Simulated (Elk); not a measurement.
## Bands of Mn3ZnC in the lowest magnetic state tried

Aim: the bands and densities of states of Mn3ZnC in the lowest state of several starts.

Method: PBE; all-electron APW+lo, Dirac cores, scalar-relativistic bands, in Elk 11.2.3 (patched build).

### 1. The starting structure

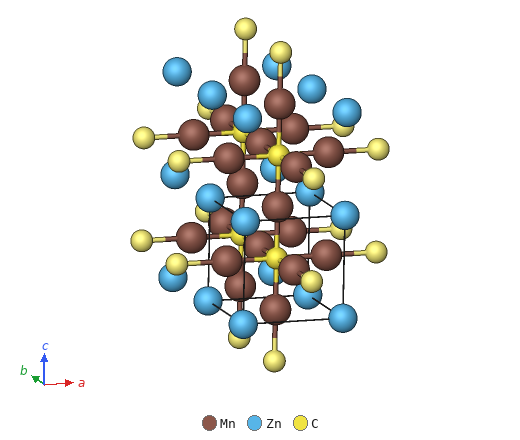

The starting structure, seen slightly off an axis (manganese brown, zinc blue, carbon yellow). 1×2×2 cells are drawn. Some periodic images of atoms are drawn too.

The cell comes from a database of computed structures and need not be the stable phase.

### 2. Ground-state run

Bands and densities of states are read from a converged potential, so the magnetic state comes first.

This is the lowest of the starts that converged (ferro +++).

The last three numbers of an atom's line are a seed field in its sphere. It points against the wanted moment and shrinks by the factor reducebf each loop.

Contents of elk.in:

```
tasks
  0

xctype
  20

rgkmax
  7.0

nempty
  12

swidth
  0.001837

reducebf
  0.5

epsengy
  1e-05

maxscl
  100

lmaxi
  3

spinpol
  .true.

sppath
  './'

avec
  7.32370351585 0.00000000000 0.00000000000
  0.00000000000 7.32370351585 0.00000000000
  0.00000000000 0.00000000000 7.32370351585

atoms
  3
  'Mn.in'
  3
  0.0000000000 0.5000000000 0.5000000000   0.000000 0.000000 -0.175000
  0.5000000000 0.5000000000 0.0000000000   0.000000 0.000000 -0.175000
  0.5000000000 0.0000000000 0.5000000000   0.000000 0.000000 -0.175000
  'Zn.in'
  1
  0.0000000000 0.0000000000 0.0000000000   0.000000 0.000000 0.000000
  'C.in'
  1
  0.5000000000 0.5000000000 0.5000000000   0.000000 0.000000 0.000000

ngridk
  8 8 8
```

On the command line:

```bash
OMP_NUM_THREADS=4 elk
```

Numbers of over 12 decimals in the logs are rounded to 6 here.

Output:

```text
Warning(linengy): could not find 1 linearisation energies in s.c. loop 5
Warning(linengy): could not find 1 linearisation energies in s.c. loop 6
Warning(linengy): could not find 1 linearisation energies in s.c. loop 7
Warning(linengy): could not find 1 linearisation energies in s.c. loop 8
Warning(linengy): could not find 1 linearisation energies in s.c. loop 9
Warning(linengy): could not find 1 linearisation energies in s.c. loop 10
Warning(linengy): could not find 1 linearisation energies in s.c. loop 11
Warning(linengy): could not find 1 linearisation energies in s.c. loop 12
Warning(linengy): could not find 1 linearisation energies in s.c. loop 13
Warning(linengy): could not find 1 linearisation energies in s.c. loop 14
Warning(linengy): could not find 1 linearisation energies in s.c. loop 15
Warning(linengy): could not find 1 linearisation energies in s.c. loop 16
Warning(linengy): could not find 1 linearisation energies in s.c. loop 17
Warning(linengy): could not find 1 linearisation energies in s.c. loop 18
Warning(linengy): could not find 1 linearisation energies in s.c. loop 19
Warning(linengy): could not find 1 linearisation energies in s.c. loop 20
Warning(linengy): could not find 1 linearisation energies in s.c. loop 21
Warning(linengy): could not find 1 linearisation energies in s.c. loop 22
Warning(linengy): could not find 1 linearisation energies in s.c. loop 23
Warning(linengy): could not find 1 linearisation energies in s.c. loop 24
Warning(linengy): could not find 1 linearisation energies in s.c. loop 25
Warning(linengy): could not find 1 linearisation energies in s.c. loop 26
Warning(linengy): could not find 1 linearisation energies in s.c. loop 27
Warning(linengy): could not find 1 linearisation energies in s.c. loop 28
Warning(linengy): could not find 1 linearisation energies in s.c. loop 29
Warning(linengy): could not find 1 linearisation energies in s.c. loop 30
Warning(linengy): could not find 1 linearisation energies in s.c. loop 31
Warning(linengy): could not find 1 linearisation energies in s.c. loop 32

--- INFO.OUT ---
┌─────────────────────────┐
│ Elk code version 11.2.3 │
└─────────────────────────┘

All units are atomic (Hartree, Bohr, etc.)

┌─────────────────────────────────────────────────┐
│ Ground-state run starting from atomic densities │
└─────────────────────────────────────────────────┘

Lattice vectors :
   7.323703516       0.000000000       0.000000000
   0.000000000       7.323703516       0.000000000
   0.000000000       0.000000000       7.323703516

Species : 1 (Mn)
 parameters loaded from : Mn.in
 name : manganese
 nuclear charge    :   -25.00000000
 electronic charge :    25.00000000
 atomic mass :    100145.9370
 muffin-tin radius :    2.063915290
 number of radial points in muffin-tin :    993
 inner part over the whole radius :   0.9932012614E-02
 number on inner part of muffin-tin    :    697
 approximate nuclear radius :   0.7074591925E-04
 number of mesh points to nuclear radius :    333
 atomic positions (lattice), magnetic fields (Cartesian) :
  1 :   0.00000000  0.50000000  0.50000000    0.00000000  0.00000000 -0.17500000
  2 :   0.50000000  0.50000000  0.00000000    0.00000000  0.00000000 -0.17500000
  3 :   0.50000000  0.00000000  0.50000000    0.00000000  0.00000000 -0.17500000

Species : 2 (Zn)
 parameters loaded from : Zn.in
 name : zinc
 nuclear charge    :   -30.00000000
 electronic charge :    30.00000000
 atomic mass :    119233.3130
 muffin-tin radius :    2.400000000
 number of radial points in muffin-tin :    993
 inner part over the whole radius :   0.9843840322E-02
 number on inner part of muffin-tin    :    701
 approximate nuclear radius :   0.7484757725E-04
 number of mesh points to nuclear radius :    337
 atomic positions (lattice), magnetic fields (Cartesian) :
  1 :   0.00000000  0.00000000  0.00000000    0.00000000  0.00000000  0.00000000

Species : 3 (C)
 parameters loaded from : C.in
 name : carbon
 nuclear charge    :   -6.000000000
 electronic charge :    6.000000000
 atomic mass :    21894.16674
 muffin-tin radius :    1.547936468
 number of radial points in muffin-tin :    593
 inner part over the whole radius :   0.9903082545E-02
 number on inner part of muffin-tin    :    404
 approximate nuclear radius :   0.4747601631E-04
 number of mesh points to nuclear radius :    167
 atomic positions (lattice), magnetic fields (Cartesian) :
  1 :   0.50000000  0.50000000  0.50000000    0.00000000  0.00000000  0.00000000

Total number of atoms per unit cell :    5
Total muffin-tin volume :    183.9226092
 ratio of muffin-tin to unit cell volume :   0.4682123403

Spin treatment :
 spin-polarised
 global magnetic field (Cartesian) :    0.000000000       0.000000000       0.000000000
 collinear magnetisation in z-direction

Number of Bravais lattice symmetries :   48
Number of crystal symmetries         :   48
Crystal has inversion symmetry
Real symmetric eigensolver will be used

k-point grid :      8     8     8
k-point offset :    0.000000000       0.000000000       0.000000000
k-point set is reduced with full crystal symmetry group
Total number of k-points :       35

Muffin-tin radius times maximum |G+k| :    7.000000000
 using average radius
Maximum |G+k| for APW functions       :    3.451784665
Maximum (1/2)|G+k|²                   :    5.957408686
Maximum |G| for potential and density :    12.00000000
Constant for pseudocharge density :    7
 order of it for each species :   14  14  14
 order of it for pair densities of each species (exact exchange by exxq0 0: 14) :   10  14   4
Radial integration step length :    1

G-vector grid sizes :     28    28    28
Number of G-vectors :    11459

Maximum angular momentum used for
 APW functions            :    8
 outer part of muffin-tin :    6
 inner part of muffin-tin :    3

Number of empty states         :     60
Total number of valence states :    188
Total number of core states    :     44

Third-order local-orbitals added for an l without core states : T
Total number of local-orbitals :     99

Exchange-correlation functional :     20     0     0
 Perdew-Burke-Ernzerhof, Phys. Rev. Lett. 77, 3865 (1996)
 gradient requirement :    1
 generalised gradient approximation (GGA)

Smearing type :    3
 Fermi-Dirac
Smearing width :   0.1837000000E-02
Effective electronic temperature (K) :    580.0787206

Mixing type :    3
 Broyden mixing, J. Phys. A: Math. Gen. 17, L317 (1984)

Kohn-Sham potential initialised from atomic data

┌──────────────────────────────┐
│ Self-consistent loop started │
└──────────────────────────────┘

┌─────────────────┐
│ Loop number : 1 │
└─────────────────┘

Energies :
 Fermi                       :     0.228918
 sum of occupied eigenvalues :     -3068.4428724083
 electron kinetic            :      5376.4141047929
 core electron kinetic       :      4810.0024605607
 Coulomb                     :     -10454.034901134
 Coulomb potential           :     -8149.8125729815
 nuclear-nuclear             :     -898.21233269319
 electron-nuclear            :     -10990.878524403
 Hartree                     :      1435.0559559623
 Madelung                    :     -6379.1286146429
 xc potential                :     -294.69813674147
 xc effective B-field        :    -0.350808
 external B-field            :      0.000000
 exchange                    :     -228.32984885428
 correlation                 :     -5.095514
 electron entropic           :    -0.15845333873511E-02
 total energy                :     -5311.0477440564
 (external B-field energy excluded from total)

Density of states at Fermi energy :    140.6094522
 (states/Hartree/unit cell)

Estimated indirect band gap :   0.7910308694E-04
 from k-point 34 to k-point 13
Estimated direct band gap   :   0.4869482965E-03
 at k-point 8

Charges :
 core                        :    44.00000000
 valence                     :    67.00000000
 interstitial                :    7.914382214
 muffin-tins (core leakage)
  species : 1 (Mn)
   atom 1                    :    23.05311495     ( -0.2157835297E-06)
   atom 2                    :    23.05311495     ( -0.2157835297E-06)
   atom 3                    :    23.05311495     ( -0.2157835297E-06)
  species : 2 (Zn)
   atom 1                    :    28.44477659     (  0.8796996040E-04)
  species : 3 (C)
   atom 1                    :    5.481496346     (  0.3278174918E-04)
 total in muffin-tins        :    103.0856178
 total calculated charge     :    110.9995707
 total charge                :    111.0000000
 error                       :   0.4292568907E-03

Moments :
 interstitial                :   0.2992127250
 muffin-tins
  species : 1 (Mn)
   atom 1                    :    2.367945616
   atom 2                    :    2.367945616
   atom 3                    :    2.367945616
  species : 2 (Zn)
   atom 1                    :   0.5027827830E-01
  species : 3 (C)
   atom 1                    :  -0.6038539694E-01
 total in muffin-tins        :    7.093729730
 total moment                :    7.392942455

[... earlier loops left out ...]

┌──────────────────┐
│ Loop number : 32 │
└──────────────────┘

Energies :
 Fermi                       :     0.332171
 sum of occupied eigenvalues :     -3060.6407902428
 electron kinetic            :      5386.4174206709
 core electron kinetic       :      4809.7545406860
 Coulomb                     :     -10462.521925801
 Coulomb potential           :     -8143.2191476177
 nuclear-nuclear             :     -898.21233269319
 electron-nuclear            :     -11014.392827109
 Hartree                     :      1450.0832340008
 Madelung                    :     -6390.9123519922
 xc potential                :     -303.50547637457
 xc effective B-field        :    -0.333587
 external B-field            :      0.000000
 exchange                    :     -228.95081963410
 correlation                 :     -5.113561
 electron entropic           :    -0.80283395042266E-03
 total energy                :     -5310.1696890482
 (external B-field energy excluded from total)

Density of states at Fermi energy :    66.09207415
 (states/Hartree/unit cell)

Estimated indirect band gap :   0.1088118467E-02
 from k-point 34 to k-point 35
Estimated direct band gap   :   0.1356643195E-02
 at k-point 35

Charges :
 core                        :    44.00000000
 valence                     :    67.00000000
 interstitial                :    7.860813941
 muffin-tins (core leakage)
  species : 1 (Mn)
   atom 1                    :    23.15306449     ( -0.2157907062E-06)
   atom 2                    :    23.15306449     ( -0.2157907062E-06)
   atom 3                    :    23.15306449     ( -0.2157907062E-06)
  species : 2 (Zn)
   atom 1                    :    29.01426552     (  0.8087438458E-04)
  species : 3 (C)
   atom 1                    :    4.665727077     (  0.3344110383E-04)
 total in muffin-tins        :    103.1391861
 total calculated charge     :    110.9996226
 total charge                :    111.0000000
 error                       :   0.3774322513E-03

Moments :
 interstitial                :   0.2691983902
 muffin-tins
  species : 1 (Mn)
   atom 1                    :    2.298242725
   atom 2                    :    2.298242725
   atom 3                    :    2.298242725
  species : 2 (Zn)
   atom 1                    :  -0.8495819785E-01
  species : 3 (C)
   atom 1                    :  -0.1611633938
 total in muffin-tins        :    6.648606583
 total moment                :    6.917804973

┌──────────────────────────────┐
│ Self-consistent loop stopped │
└──────────────────────────────┘

Wrote STATE.OUT
```

It took 6.4 min on 4 threads of Arm Neoverse V1, shared host; peak memory 0.45 GiB; 25 min of CPU time.

Spin moment in the muffin-tin sphere by atom:

```
atom  spin moment in the muffin-tin sphere (μB)
 Mn1                                       2.30
 Mn2                                       2.30
 Mn3                                       2.30
 Zn4                                      -0.08
  C5                                      -0.16
```

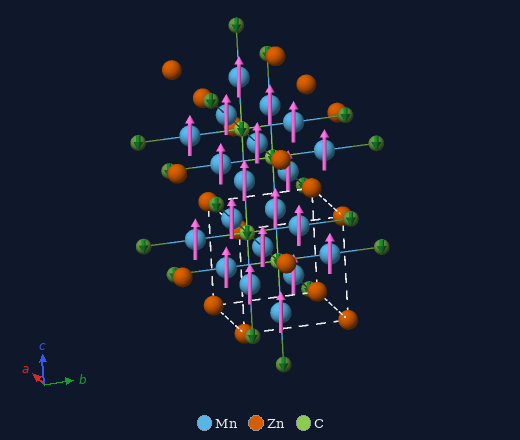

Spin moment in the muffin-tin sphere as arrows, the longest 2.30 μB. Up and down stand for the sign. Arrows give size and sign along the axis of quantisation, drawn up and down the page. Each arrow also spans its atom, so small moments look longer than they are. The two directions have two colours. 2×1×2 cells are drawn. Some periodic images of atoms are drawn too.

Numbers from this step:

```
density of states at the Fermi level : 2.429 states/eV/cell
moment between the spheres           : 0.2692 μB
magnetization                        : 6.918 μB
final state                          : ferromagnetic
```

### 3. Bands and density of states

The potential is kept. Point names follow a standard table for this cell's lattice and can differ from other conventions. The density of states is interpolated from the levels on the mesh (so its value at the Fermi level can differ from the smeared one of the ground-state run), and the bands are solved anew along a path of special points.

Contents of elk.in:

```
tasks
  10
  20
  15
  33
  73

xctype
  20

rgkmax
  7.0

nempty
  12

swidth
  0.001837

reducebf
  0.5

epsengy
  1e-05

maxscl
  100

lmaxi
  3

spinpol
  .true.

sppath
  './'

avec
  7.32370351585 0.00000000000 0.00000000000
  0.00000000000 7.32370351585 0.00000000000
  0.00000000000 0.00000000000 7.32370351585

atoms
  3
  'Mn.in'
  3
  0.0000000000 0.5000000000 0.5000000000   0.000000 0.000000 -0.000175
  0.5000000000 0.5000000000 0.0000000000   0.000000 0.000000 -0.000175
  0.5000000000 0.0000000000 0.5000000000   0.000000 0.000000 -0.000175
  'Zn.in'
  1
  0.0000000000 0.0000000000 0.0000000000   0.000000 0.000000 0.000000
  'C.in'
  1
  0.5000000000 0.5000000000 0.5000000000   0.000000 0.000000 0.000000

ngridk
  8 8 8

wplot
  300 60 1
  -0.35000 0.25000

plot1d
  7 84
  0.00000000 0.00000000 0.00000000
  0.00000000 0.50000000 0.00000000
  0.50000000 0.50000000 0.00000000
  0.00000000 0.00000000 0.00000000
  0.50000000 0.50000000 0.50000000
  0.00000000 0.50000000 0.00000000
  0.50000000 0.50000000 0.50000000

plot3d
  0 0 0
  1 0 0
  0 1 0
  0 0 1
  20 20 20
```

On the command line:

```bash
OMP_NUM_THREADS=4 elk
```

Output:

```text
┌─────────────────────────────────┐
│ Elk code version 11.2.3 started │
└─────────────────────────────────┘

Info(readinput): the functional depends on the density's gradient
 muffin-tin radial points multiplied by    2.00000
 (not where nrmtscf is given)

┌───────────────────┐
│ Current task : 10 │
└───────────────────┘
Info(checkmt): changed muffin-tin radius of species 1 (Mn) from   2.4000 to   2.0639
Info(checkmt): changed muffin-tin radius of species 3 (C) from   1.8000 to   1.5479

Info(writedos):
 Total density of states written to TDOS.OUT

 Partial density of states written to PDOS_Sss_Aaaaa.OUT
 for all species and atoms

 Spin-quantisation axis :    0.000000000       0.000000000       1.000000000

 Eigenvalues of a random matrix symmetrised with the site
 symmetries in the Yₗₘ basis written to ELMIREP.OUT for all
 species and atoms. Degenerate eigenvalues correspond to
 irreducible representations of each site symmetry group

 Interstitial density of states written to IDOS.OUT

 Fermi energy is at zero in plots

 DOS units are states/Hartree/unit cell

┌───────────────────┐
│ Current task : 20 │
└───────────────────┘

Info(bandstr):
 Band structure plot written to BAND.OUT

 Fermi energy is at zero in plot

 Vertex location lines written to BANDLINES.OUT

┌───────────────────┐
│ Current task : 15 │
└───────────────────┘

Warning(linengy): could not find 1 linearisation energies in s.c. loop 1

Info(writelsj):
 muffin-tin L, S and J expectation values written to LSJ.OUT

┌───────────────────┐
│ Current task : 33 │
└───────────────────┘

Info(rhoplot): 3D density plot written to RHO3D.OUT

┌───────────────────┐
│ Current task : 73 │
└───────────────────┘

Info(vecplot):
 3D magnetisation density written to MAG3D.OUT

┌──────────────────┐
│ Elk code stopped │
└──────────────────┘
```

Run time: 2.7 min. Hardware: 4 threads; peak memory 0.72 GiB.

Electronic bands along the path, in eV, zero at the Fermi level; # counts the bands kept:

```
point  up #20  up #21  up #22  up #23  down #13  down #14  down #15  down #16
    Γ   -0.13    0.04    0.04    0.04     -1.19     -1.19      1.13      1.13
    X   -0.82    0.02    0.94    0.94     -1.43     -0.13      0.42      1.01
    M   -0.97   -0.25    0.59    0.59     -0.30     -0.30      0.05      0.05
    Γ   -0.13    0.04    0.04    0.04     -1.19     -1.19      1.13      1.13
    R   -0.98   -0.18   -0.18   -0.18     -0.02     -0.02     -0.02      0.02
    X   -0.82    0.02    0.94    0.94     -1.43     -0.13      0.42      1.01
    R   -0.98   -0.18   -0.18   -0.18     -0.02     -0.02     -0.02      0.02
```

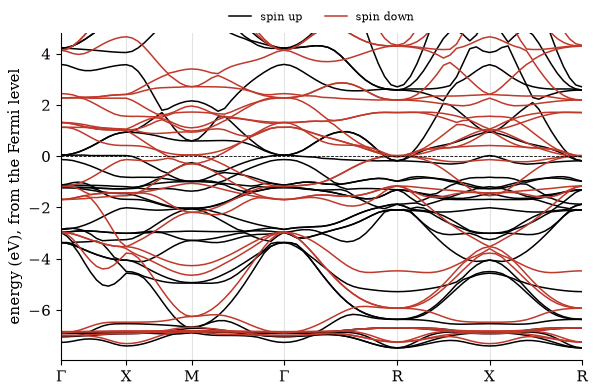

Electronic bands along the path; the two colours are the two spins.

The density of states has structure finer than the step of the table below, so its rows give means over 1 eV, whole bins alone (the curve runs from -9.52 to 6.75 eV). Peaks (eV: height): up -6.9: 17.4, -2.9: 6.90, -1.0: 7.07, 0.6: 4.05; down -6.9: 19.4, -1.4: 4.17, 0.3: 4.66, 1.6: 5.49; Mn1 d up -2.9: 1.43, -1.6: 1.34, -1.3: 1.68, -1.0: 2.09; Mn1 d down 0.3: 1.20, 0.9: 1.14, 1.6: 1.62, 2.5: 1.12; Zn4 d up -6.9: 15.8.

Density of states against energy, zero at the Fermi level; means over each step; 7 of 8 lines; values in states/eV/cell:

```
energy (eV)       up   down  Mn1 d up  Mn1 d down  Zn4 d up  Zn4 d down  C5 p up
         -9        0      0         0           0         0           0        0
         -8  0.00143      0    6.6e-5           0    6.7e-4           0   1.4e-4
         -7     5.54   5.15    0.0632      0.0223      4.40        4.48    0.111
         -6     1.17   1.20    0.0817      0.0475     0.285       0.243    0.173
         -5     1.67  0.926     0.194      0.0620    0.0464      0.0354    0.240
         -4    0.908   1.56     0.127       0.125    0.0249      0.0301    0.126
         -3     3.24  0.385     0.670      0.0337    0.0528     0.00560   0.0581
         -2     3.24   1.71     0.857       0.249    0.0499      0.0197   0.0224
         -1     4.22   2.09      1.21       0.413    0.0478      0.0338   0.0232
          0     1.30   2.71     0.387       0.694   0.00267      0.0396   0.0109
          1     1.57   3.05     0.364       0.852   0.00472      0.0325    0.120
          2    0.658   2.73     0.116       0.810   0.00561      0.0127   0.0831
          3    0.717   1.59    0.0971       0.415   0.00709     0.00358   0.0694
          4    0.915   1.07     0.107       0.193    0.0104      0.0103   0.0834
          5     1.12  0.987     0.122       0.138   0.00990      0.0118    0.134
          6    0.672   1.19    0.0630       0.188    0.0100      0.0122   0.0495
```

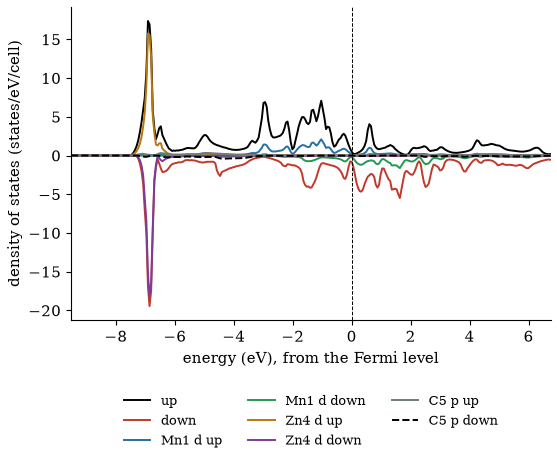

Density of states, plotted against energy. Down spins are drawn negative.

### 4. What came out

| Item | Value |
| --- | --- |
| state | ferromagnetic |
| largest moment | 2.30 μB |

**Reading.** Right at the Fermi level (the table gives means over its steps) the density of states is 0.49 states/eV a cell for spin up and 0.81 for spin down. Within the window shown, the centres of the Mn1 d states of the two spins lie 2.1 eV apart, a rough measure of the splitting of the spins. The state is the lowest of the starts that converged. These are Kohn–Sham levels without spin–orbit coupling. A linearisation energy was not found in some loops, which can move the energies.

[Logs and program files are shortened in this print: banners, set-up blocks, solver, clock and traceback lines can be left out without a mark of their own.]

[Logs are printed without paths, hosts, clocks, repeated set-up lines and the standing remarks that a program may print on its own settings, such as how far it seeks lower states.]

[Hosts, paths, dates, database ids (printed as entryN), source tags and the programs' standing remarks are cut or masked in the printed files.]

[Where a cell is said to come from a database of computed structures, the database is the Materials Project.]
